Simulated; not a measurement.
Run report: HgTe, field-gradient calculation

HgTe (2 atoms in the cell), computed with DFT, PBEsol, plane-wave PAW, default files, scalar-relativistic, no spin polarisation.

It belongs to a series of runs on one base structure; here: functional PBEsol at the relaxed positions. Figures and captions count atoms from 1; the log counts them from 0 in places.

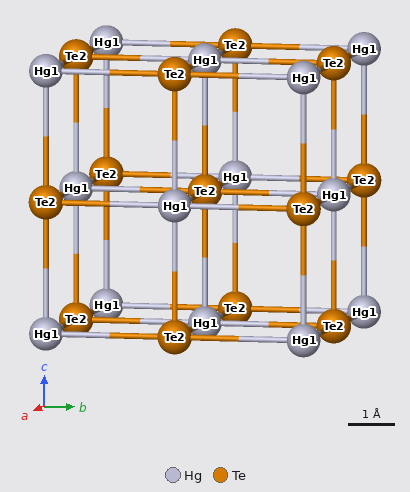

Figure 1. The structure as given in the input (ball-and-stick view of the cell 4 times as large as that of the calculation, set on its symmetry axes, seen slightly off an axis; atoms are numbered from 1 in the order of the input). Near neighbours in the crystal (not all of them lie inside the picture): Hg has 6 Te at 2.92 Å; Te has 6 Hg at 2.92 Å.

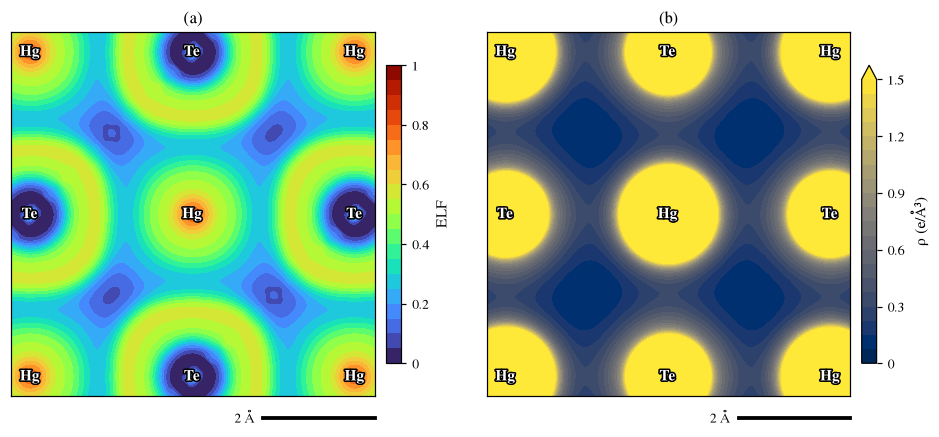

Figure 2. (a) ELF; (b) valence charge density (pseudo) on the (100) plane of the conventional cell. The section cuts through Hg and Te sites. Hg–Te (2.92 Å): ρ at the midpoint is about 0.31 e/Å³; the ELF peaks at about 0.55 in the valence shell of Te, 1.2 Å from its nucleus, and drops to about 0.25 between the two atoms. Away from the nuclei the density in this plane falls to 0.08 e/Å³ at its lowest. The strong features right at Hg lie inside the PAW spheres (semicore, d or f shells) and say nothing about bonding. Core electrons are frozen (PAW), so the fields are smoothed inside the atomic spheres.

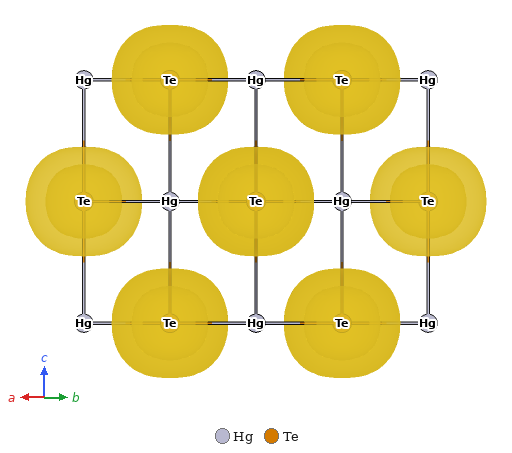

Figure 3. Isosurface of the electron localisation function at 0.5 (yellow), seen along [110]. Only the valence region is drawn (cores and ρ < 0.01 e/Å³ removed). Sticks mark near contacts. The outline is the cell set on symmetry axes. Along the contacts the grid gives the following. Hg–Te (2.92 Å): the ELF peaks at about 0.55 in the valence shell of Te, 1.2 Å from its nucleus, and drops to about 0.25 between the two atoms.

These pictures come from the run below.

Input:
```yaml
crystal:
  lattice:
    - [0.0, 2.9215, 2.9215]
    - [2.9215, 0.0, 2.9215]
    - [2.9215, 2.9215, 0.0]
  atoms:
    - { symbol: Hg, position: [0.0, 0.0, 0.0] }
    - { symbol: Te, position: [0.5, 0.5, 0.5] }
kpoints:
  mp_grid: { grid: [14, 14, 14] }
scf:
  occupations: { method: fermi_dirac, width: 0.05 }
hamiltonian:
  xc: pbesol
  pseudopotentials: { kind: paw }
output:
  forces: true
  stress: true
  populations: true
  efg: { quadrupole_moments_barn: { Hg: 0.387 }, contact_densities: true }
  write_density: true
  write_potential: true
  elf: true
  volumetric_format: npy
```

Run as:
```bash
dft run input.yaml --threads 1 --pin off --max-ram 3072MiB --backend cpu --events-out ev --progress --plain --runs-dir out
```

Output:
```
Te, Hg: output.efg is read without spin–orbit coupling, which moves field gradients at and beside such atoms by some per cent and up to a factor of two; PAW files take it under magnetization.noncollinear and magnetization.spin_orbit
Engine: dft, x86_64-unknown-linux-gnu
Pseudopotentials: kind: paw
Pseudopotential: Hg, paw, valence charge 20, recommended cutoff 420 eV (normal), Hg.paw
Pseudopotential: Te, paw, valence charge 16, recommended cutoff 420 eV (normal), Te.paw
Functional definition: PBEsol
  exchange = pbesol_x
  correlation = pbesol_c
Crystal: 2 atoms, lattice volume = 49.871 Å³
Basis set: ecut = 420 eV, 941 PW (Γ), exchange–correlation on 60×60×60 points (8 copies of the dense FFT grid, shifted against one another)
Bands: 22, of which v1, the nominal top of the filled ones, is band 18 counted from 1 (17 counted from 0)
Symmetry: 48 space group operations
Space group: Fm-3m (ITA 225), of the structure as read, at distance tolerance 3.7e-5 Å
k-points: 104 of 2744
Non-local potential: Hg, projectors of the file, l = 0: 3, l = 1: 2, l = 2: 2, l = 3: 1
Non-local potential: Te, projectors of the file, l = 0: 2, l = 1: 2, l = 2: 2, l = 3: 2
PAW form: soft (Blöchl's): semilocal exchange-correlation on the pseudo side does not see the compensation charge
PAW frozen core: Hg, regenerated for the run's functional, and the local potential with it (the file was generated under x = pbe(κ = 0.804, μ = 0.2195149727645171), c = pbe(β = 0.06672455060314922))
PAW frozen core: Te, regenerated for the run's functional, and the local potential with it (the file was generated under x = pbe(κ = 0.804, μ = 0.2195149727645171), c = pbe(β = 0.06672455060314922))
PAW one-centre angular grid: Hg, 590 points (default); XC on 64 Gauss nodes
PAW one-centre angular grid: Te, 590 points (default); XC on 64 Gauss nodes
Initial density: superposition of atomic densities (neutral atoms: chi_scale 0, normalization atom), corrected by the library's trained network
Initial wavefunctions: pseudopotential atomic-orbital guess
Functional: x = pbesol(κ = 0.804, μ = 0.12345679012345678), c = pbesol(β = 0.046)
SCF iter   1: F=—  HF=-20569.581990 eV  |F-HF|=—  |Δ(HF+E_count)|=         —  Δρ=3.37e-3  dr2=6.11e-3  ethr=1.77e-3  ⟨swp⟩=6.0  Hψ=10720  notcnv=0
preconditioner: auto → LDOS  [metal: Δε(μ)=0.009 eV  Ē_g=11.128 eV  σ=0.050 eV  W_gap=0.05  n_scr=14 (ndim 8)  ℏωp=22.3 eV  f_vac=0.011  D(μ)=1.17/eV (n_scr^D=8)  β→1.0]
SCF iter   2: F=—  HF=-20569.580187 eV  |F-HF|=—  |Δ(HF+E_count)|=   1.80e-3  Δρ=2.02e-3  dr2=1.46e-3  ethr=1.70e-5  ⟨swp⟩=2.0  Hψ=5257  notcnv=0
SCF iter   3: F=—  HF=-20569.579543 eV  |F-HF|=—  |Δ(HF+E_count)|=   6.44e-4  Δρ=3.48e-4  dr2=8.75e-5  ethr=4.07e-6  ⟨swp⟩=2.0  Hψ=4059  notcnv=0
SCF iter   4: F=—  HF=-20569.579513 eV  |F-HF|=—  |Δ(HF+E_count)|=   2.97e-5  Δρ=5.48e-5  dr2=2.01e-6  ethr=2.43e-7  ⟨swp⟩=2.1  Hψ=3318  notcnv=0
iter 5 did not close the SCF: its close was put off for the readings that it lacked (scf_convergence_deferred on its scf_iter line)
SCF iter   5: F=-20569.579512 eV  HF=-20569.579513 eV  |F-HF|=3.55e-8  |Δ(HF+E_count)|=   4.71e-7  Δρ=1.19e-5  dr2=3.89e-8  ethr=5.59e-9  ⟨swp⟩=2.2  Hψ=3502  notcnv=0
SCF iter   6: F=-20569.579513 eV  HF=-20569.579513 eV  |F-HF|=6.73e-10  |Δ(HF+E_count)|=   1.61e-8  Δρ=1.50e-6  dr2=4.16e-10  ethr=1.08e-10  ⟨swp⟩=6.4  Hψ=15416  notcnv=0
SCF 1 converged in 6 iterations: F = -20569.579513 eV  dr2 = 4.16e-10
  greatest PAW one-centre occupation: 1.000 electrons in one spin orbital (limit 2), on the Hg atom at site 0 (counted from 0), in its partial waves of l = 0
SCF converged after 6 iterations
Free energy (F): -20569.579513 eV
Harris-Foulkes:  -20569.579513 eV  (|F-HF|=6.73e-10)
Internal energy: -20569.570362 eV  (E = F + TS)
E sigma→0 (E₀):  -20569.574937 eV
Entropy (-TS):   -0.009151 eV (-4.575 meV/atom)
Fermi energy:    13.434000 eV
--- Per-component energies (eV) ---
  E_band       = -610.586576
  E_kinetic    = 787.307362
  E_local      = -3687.667331  (includes V_loc(G=0)·N_el)
  E_nonlocal   = -231.977270
  E_hartree    = 1856.489858
  E_xc         = -343.997586
  E_vxc        = -368.127371  (∫ρ·V_xc dr)
  E_paw        = -14384.957583  (= ΣΔE_a)
  E_vpaw       = -823.102755  (= ΣTr[D̂ρ^β])
  E_aug_tail   = 0.000725  (compensation charges beyond the density's cutoff)
  E_ewald      = -4565.472003
  E_core_change = 0.703466  (= ΣΔE_core)
  E_smearing   = -0.009151  (= −TS)
  E_closure    = 0.000000  (closes the sum)
  Σ components = -20569.579513   (vs F -20569.579513, Δ=0.00e0)
--- Forces (eV/Å), atoms counted from 1 ---
  atom   1  Hg    -0.00000000    -0.00000000    -0.00000000
  atom   2  Te     0.00000000    -0.00000000     0.00000000
  max |Σ_I F_I| component: 3.25e-29 eV/Å
--- Stress (GPa, compression-positive) ---
        6.050074      -0.000000       0.000000
       -0.000000       6.050074       0.000000
       -0.000000      -0.000000       6.050074
  P = ⅓ Tr σ = 6.0501 GPa (60.501 kbar)
--- PAW observables at the nuclei: V_zz in 10²¹ V/m², potentials from the cell's mean, atoms counted from 1 ---
  atom   1  Hg V_zz =    -0.000000   η = 0.0000   by run symmetry: forbidden   C_q = -0.0000 MHz
            electrostatic potential = -16793.929587 V   contact ρ = 14111669.809237 e/Å³
  atom   2  Te V_zz =    -0.000000   η = 0.0000   by run symmetry: forbidden
            electrostatic potential = -8652.932160 V   contact ρ = 1466677.021893 e/Å³
--- Band table (eV; the first three rows and the last of 104) ---
  k-point 0: bands = ["-101.7503", "-50.1436", "-50.1436", "-50.1436", "-23.4552", "-23.4552", "-23.4494", "-23.4494", "-23.4494", "0.3566", "6.1938", "6.1938", "6.2555", "6.2555", "6.2555", "12.4894", "12.4894", "12.4894", "13.0034", "21.0473", "21.1903", "21.1903"]
  k-point 1: bands = ["-101.7503", "-50.1437", "-50.1436", "-50.1436", "-23.4551", "-23.4551", "-23.4493", "-23.4493", "-23.4493", "0.4125", "6.1698", "6.1698", "6.2459", "6.2641", "6.2641", "11.5478", "12.5463", "12.5463", "13.9102", "20.1487", "20.8089", "20.8089"]
  k-point 2: bands = ["-101.7503", "-50.1438", "-50.1437", "-50.1437", "-23.4549", "-23.4549", "-23.4492", "-23.4490", "-23.4490", "0.5770", "6.0981", "6.0981", "6.2138", "6.2947", "6.2947", "10.4166", "12.7080", "12.7080", "14.9142", "19.2242", "20.0436", "20.0436"]
  k-point 103: bands = ["-101.7503", "-50.1443", "-50.1442", "-50.1440", "-23.4556", "-23.4534", "-23.4486", "-23.4475", "-23.4457", "1.9121", "5.8915", "6.1508", "6.2536", "6.6034", "7.2886", "8.5576", "9.1791", "9.6797", "15.2402", "18.5838", "19.6444", "20.7617"]
--- Löwdin populations: 2 sites ---
  site symbol       q [e]
     0     Hg     19.1037
     1     Te     16.6364
  spilling = 0.007222 (of n_electrons = 36.000000)
```

File populations.tsv:
```
# site	symbol	l	j	q
# orbitals = lowdin
# n_electrons = 36.000000
# spilling = 0.007222
0	Hg	0_5S	-	1.991648
0	Hg	0_6S	-	1.199670
0	Hg	1_5P	-	5.998657
0	Hg	2_5D	-	9.913694
1	Te	0_5S	-	1.950918
1	Te	1_5P	-	4.685823
1	Te	2_4D	-	9.999615
```

File rho_z.tsv:
```
# z_ang	rho[e/angstrom^3]
# format = dft-planar-average/11
# lattice	0.000000000	2.921500000	2.921500000
# lattice	2.921500000	0.000000000	2.921500000
# lattice	2.921500000	2.921500000	0.000000000
# sites	2
# site	80	0.000000000	0.000000000	0.000000000
# site	52	2.921500000	2.921500000	2.921500000
0.000000	1.277615e0
0.137721	1.233694e0
0.275442	1.112841e0
0.413162	9.425911e-1
0.550883	7.562172e-1
0.688604	5.840658e-1
0.826325	4.483339e-1
0.964046	3.606053e-1
1.101767	3.248713e-1
1.239487	3.434853e-1
1.377208	4.193702e-1
1.514929	5.497204e-1
1.652650	7.149856e-1
1.790371	8.783769e-1
1.928092	9.985469e-1
2.065812	1.042869e0
2.203533	9.985469e-1
2.341254	8.783769e-1
2.478975	7.149856e-1
2.616696	5.497204e-1
2.754417	4.193702e-1
2.892137	3.434853e-1
3.029858	3.248713e-1
3.167579	3.606053e-1
3.305300	4.483339e-1
3.443021	5.840658e-1
3.580742	7.562172e-1
3.718462	9.425911e-1
3.856183	1.112841e0
3.993904	1.233694e0
```

File v_z.tsv:
```
# z_ang	v_es[eV]	v_tot[eV]
# format = dft-planar-average/11
# xc	pbesol
# density_cutoff_ev	1680
# datasets	Hg=:simpson_from_first_knot:soft:shift=-1128775	Te=:simpson_from_first_knot:soft:shift=-1325009
# lattice	0.000000000	2.921500000	2.921500000
# lattice	2.921500000	0.000000000	2.921500000
# lattice	2.921500000	2.921500000	0.000000000
# sites	2
# site	80	0.000000000	0.000000000	0.000000000
# site	52	2.921500000	2.921500000	2.921500000
0.000000	6.397458e0	-5.133719e0
0.137721	6.484702e0	-5.010368e0
0.275442	6.750210e0	-4.638965e0
0.413162	7.199283e0	-4.025008e0
0.550883	7.824362e0	-3.195494e0
0.688604	8.550361e0	-2.251609e0
0.826325	9.182032e0	-1.418662e0
0.964046	9.610959e0	-8.281225e-1
1.101767	9.902564e0	-4.347567e-1
1.239487	1.018435e1	-1.370870e-1
1.377208	1.062176e1	2.247157e-1
1.514929	1.134225e1	8.132931e-1
1.652650	1.229111e1	1.624458e0
1.790371	1.326366e1	2.490319e0
1.928092	1.399901e1	3.165122e0
2.065812	1.427332e1	3.421167e0
2.203533	1.399901e1	3.165122e0
2.341254	1.326366e1	2.490319e0
2.478975	1.229111e1	1.624458e0
2.616696	1.134225e1	8.132931e-1
2.754417	1.062176e1	2.247157e-1
2.892137	1.018435e1	-1.370870e-1
3.029858	9.902564e0	-4.347567e-1
3.167579	9.610959e0	-8.281225e-1
3.305300	9.182032e0	-1.418662e0
3.443021	8.550361e0	-2.251609e0
3.580742	7.824362e0	-3.195494e0
3.718462	7.199283e0	-4.025008e0
3.856183	6.750210e0	-4.638965e0
3.993904	6.484702e0	-5.010368e0
```

Results in brief:

```tsv
quantity	value
outcome	converged
space group (tolerance 0.01 Å)	Fm-3m (225)
electrons treated	36
free energy	−20569.5795 eV
Fermi energy	13.434 eV
pressure	6.05 GPa
field gradient V_zz (10²¹ V/m²)	zero at all sites
largest force (length of the vector)	under 0.001 eV/Å
hardware	1 thread of Intel Xeon @ 2.90GHz (Ice Lake), 64 GiB of memory available, shared host
wall time	7.1 s
peak memory	0.54 GiB
```

Notes:

The program warns: the field gradients leave out spin–orbit coupling. Spin–orbit coupling is left out, which matters for Hg. The cell is under a pressure of 6.1 GPa at this level, so it is not at its equilibrium volume.
